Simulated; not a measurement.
# MnS: which moments are parallel?

MnS, trigonal, space group R3̄m (No. 166). Collinear spins, PBEsol+U. Red arrows stand for moments up, blue ones for moments down; the arrows' direction in space is only a way to draw them. Other atoms are drawn small. Thin lines mark a cell that repeats in the calculation.

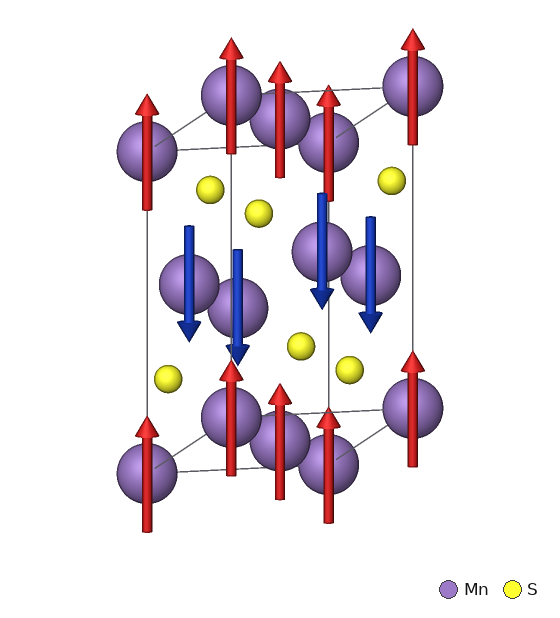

The Mn atoms carry 4.38 μB each, as the program attributes them to the atoms. Counted once each, as many moments point up as down, so the order is antiferromagnetic; the picture shows some atoms more than once. Seen from any one Mn atom, of the 12 Mn at 3.65 Å, 6 are parallel and 6 antiparallel; all six Mn at 5.17 Å are antiparallel; of the 6 Mn at 6.31 Å, 2 are parallel and 4 antiparallel. One run doesn't tell whether another order has a lower energy.

The run (SCF, PBEsol+U, spin-polarised, MnS, 8 atoms, k-mesh 8×4×8, cutoff 420 eV) took 12 s on 4 threads of Arm Neoverse V1, shared host.
